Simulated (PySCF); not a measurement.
**M06-2X/def2-TZVPP run of KF (SMILES [F][K])**

Aim: the energy change on altering one bond length of KF at M06-2X/def2-TZVPP, from 2 runs. The job is set up through a Python script.

The calculation is run with PySCF 2.14.0.

4 further runs of the same task are left out: 4 set aside as unsound or not needed.

### Step 1. The molecule

KF: 2 atoms, total charge 0, spin state singlet. As SMILES, `[F][K]`. The coordinates come from a PBE0-D4/def2-TZVP relaxation.

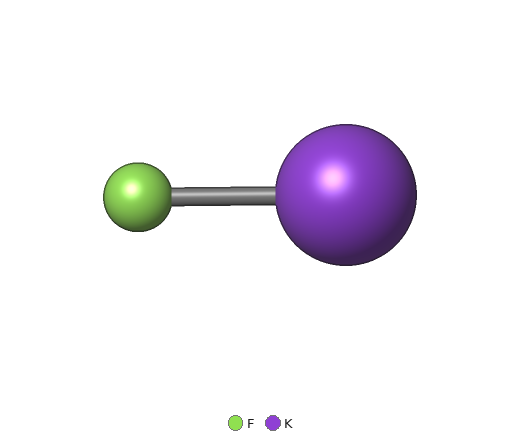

The structure, seen from a chosen angle (fluorine green, potassium purple).

### Step 2. The energy at M06-2X/def2-TZVPP

Input file input.py:

```python
from pyscf import gto, dft

mol = gto.M(
    atom=[
    ('F', (0.946100, -0.362400, 0.470400)),
    ('K', (-0.916600, 0.302200, -0.466300)),
],
    basis='def2-tzvpp',
    max_memory=1860,
    verbose=3,
    spin=0,
)

myscf = dft.RKS(mol)
myscf.xc = 'm06-2x'
myscf.conv_tol = 1e-10
myscf.grids.level = 5
myscf.kernel()
if not myscf.converged:
    myscf = myscf.newton().run(myscf.mo_coeff, myscf.mo_occ)

e_tot = myscf.e_tot
print('Final energy', e_tot)
```

Run with:

```bash
$ OMP_NUM_THREADS=1 python input.py
```

Log:

```text
converged SCF energy = -699.813143435121
Final energy -699.8131434351207
```

Run time: 6.9 s. Hardware: 1 thread of Arm Neoverse V2, shared host; peak memory 0.33 GiB.

### Step 3. The distorted shape

Input file input.py:

```python
from pyscf import gto, dft

system = gto.M(
    atom=[
    ('F', (2.436278, -0.894086, 1.219769)),
    ('K', (-0.916600, 0.302200, -0.466300)),
],
    charge=0,
    max_memory=1860,
    basis='def2-tzvpp',
    verbose=4,
    spin=0,
)

ks = dft.RKS(system, xc='m06-2x')
ks.grids.level = 5
ks.conv_tol = 1e-10
ks.kernel()
if not ks.converged:
    ks = ks.newton().run(ks.mo_coeff, ks.mo_occ)

e_tot = ks.e_tot
print(f'total energy: {e_tot:.8f} hartree')
```

Run with:

```bash
$ OMP_NUM_THREADS=1 python input.py
```

Log:

```text
PySCF version 2.14.0

[INPUT] num. atoms = 2
[INPUT] num. electrons = 28
[INPUT] charge = 0
[INPUT] spin (= nelec alpha-beta = 2S) = 0
[INPUT] symmetry False subgroup None
[INPUT] Mole.unit = angstrom
[INPUT] Symbol           X                Y                Z      unit          X                Y                Z       unit  Magmom
[INPUT]  1 F      2.436278000000  -0.894086000000   1.219769000000 AA    4.603898183303  -1.689577671808   2.305029345235 Bohr   0.0
[INPUT]  2 K     -0.916600000000   0.302200000000  -0.466300000000 AA   -1.732122965776   0.571075234844  -0.881179291885 Bohr   0.0

nuclear repulsion = 22.9726597395317
number of shells = 24
number of NR pGTOs = 111
number of NR cGTOs = 64
basis = def2-tzvpp
ecp = {}

******** <class 'pyscf.dft.rks.RKS'> ********
method = RKS
initial guess = minao
damping factor = 0
level_shift factor = 0
DIIS = <class 'pyscf.scf.diis.CDIIS'>
diis_start_cycle = 1
diis_space = 8
diis_damp = 0
SCF conv_tol = 1e-10
SCF conv_tol_grad = None
SCF max_cycles = 50
direct_scf = True
direct_scf_tol = 1e-13
XC library pyscf.dft.libxc version 7.0.0
    S. Lehtola, C. Steigemann, M. J.T. Oliveira, and M. A.L. Marques.,  SoftwareX 7, 1–5 (2018)
XC functionals = m06-2x
    Y. Zhao and D. G. Truhlar.,  Theor. Chem. Acc. 120, 215 (2008)
    Y. Zhao and D. G. Truhlar.,  Theor. Chem. Acc. 120, 215 (2008)
radial grids:
    Treutler-Ahlrichs [JCP 102, 346 (1995); DOI:10.1063/1.469408] (M4) radial grids

becke partition: Becke, JCP 88, 2547 (1988); DOI:10.1063/1.454033
pruning grids: <function nwchem_prune>
grids dens level: 5
symmetrized grids: False
atomic radii adjust function: <function treutler_atomic_radii_adjust>
small_rho_cutoff = 0
Set gradient conv threshold to 1e-05
Initial guess from minao.
tot grids = 87032
init E= -699.421513729713
  HOMO = -0.52549123405761  LUMO = -0.0871307853312544  gap/eV = 11.92840
cycle= 1 E= -699.608153669866  delta_E= -0.187  |g|= 0.775  |ddm|= 0.886
  HOMO = -0.0226376248930311  LUMO = -0.00834228985173266  gap/eV = 0.38900
cycle= 2 E= -687.602394118561  delta_E=   12  |g|= 2.71  |ddm|= 4.22
  HOMO = -0.532595266010791  LUMO = -0.0538275388746001  gap/eV = 13.02793
cycle= 3 E= -699.600854622846  delta_E=  -12  |g|= 0.821  |ddm|= 4.21
  HOMO = -0.450762400845079  LUMO = -0.0591222598221677  gap/eV = 10.65707
cycle= 4 E= -699.642540788601  delta_E= -0.0417  |g|= 0.656  |ddm|= 0.115
  HOMO = -0.276285840334973  LUMO = -0.0749107718632089  gap/eV = 5.47969
cycle= 5 E= -699.710479506351  delta_E= -0.0679  |g|= 0.273  |ddm|= 0.275
  HOMO = -0.207173996634701  LUMO = -0.0843105190986506  gap/eV = 3.34329
cycle= 6 E= -699.724321608137  delta_E= -0.0138  |g|= 0.0414  |ddm|= 0.184
  HOMO = -0.201599693816406  LUMO = -0.0848489533025614  gap/eV = 3.17695
cycle= 7 E= -699.724778239362  delta_E= -0.000457  |g|= 0.0107  |ddm|= 0.0542
  HOMO = -0.199032522245744  LUMO = -0.0842159762781804  gap/eV = 3.12432
cycle= 8 E= -699.724833964012  delta_E= -5.57e-05  |g|= 0.00444  |ddm|= 0.0278
  HOMO = -0.200151989331912  LUMO = -0.0837370980241019  gap/eV = 3.16781
cycle= 9 E= -699.724841644042  delta_E= -7.68e-06  |g|= 0.00103  |ddm|= 0.00853
  HOMO = -0.200481086568409  LUMO = -0.0835661267038645  gap/eV = 3.18142
cycle= 10 E= -699.724842400968  delta_E= -7.57e-07  |g|= 9.41e-05  |ddm|= 0.00347
  HOMO = -0.200464509195047  LUMO = -0.083596685446139  gap/eV = 3.18014
cycle= 11 E= -699.724842410008  delta_E= -9.04e-09  |g|= 6.43e-05  |ddm|= 0.000351
  HOMO = -0.200438418828239  LUMO = -0.0836048176542548  gap/eV = 3.17920
cycle= 12 E= -699.724842410802  delta_E= -7.94e-10  |g|= 2.99e-06  |ddm|= 5.98e-05
  HOMO = -0.200437111829474  LUMO = -0.0836031041447214  gap/eV = 3.17922
cycle= 13 E= -699.724842410809  delta_E= -6.82e-12  |g|= 3.66e-07  |ddm|= 1.04e-05
  HOMO = -0.200437236986621  LUMO = -0.0836034825676535  gap/eV = 3.17921
Extra cycle  E= -699.724842410807  delta_E= 1.82e-12  |g|= 2.76e-07  |ddm|= 1.81e-06
converged SCF energy = -699.724842410807
total energy: -699.72484241 hartree
```

Run time: 8.4 s. Hardware: 1 thread of Arm Neoverse V2, shared host; peak memory 0.33 GiB.

### Step 4. Results

At M06-2X/def2-TZVPP:

| quantity | value |
| --- | --- |
| first shape: total energy | -699.81314 Eh |
| first shape: dipole moment | 8.75 D |
| first shape: HOMO energy | -8.27 eV |
| first shape: LUMO energy | -1.12 eV |
| first shape: HOMO–LUMO gap | 7.15 eV |
| distorted shape: total energy | -699.72484 Eh |
| distorted shape: dipole moment | 17.41 D |
| distorted shape: HOMO energy | -5.45 eV |
| distorted shape: LUMO energy | -2.27 eV |
| distorted shape: HOMO–LUMO gap | 3.18 eV |
| energy change with the F1–K2 bond stretched from 2.188 to 3.939 Å | 2.403 eV |

In words: With the F1–K2 bond stretched from 2.188 to 3.939 Å the energy rises by 2.40 eV (55 kcal/mol). The first shape isn't relaxed at this level, so the change isn't measured from a minimum.
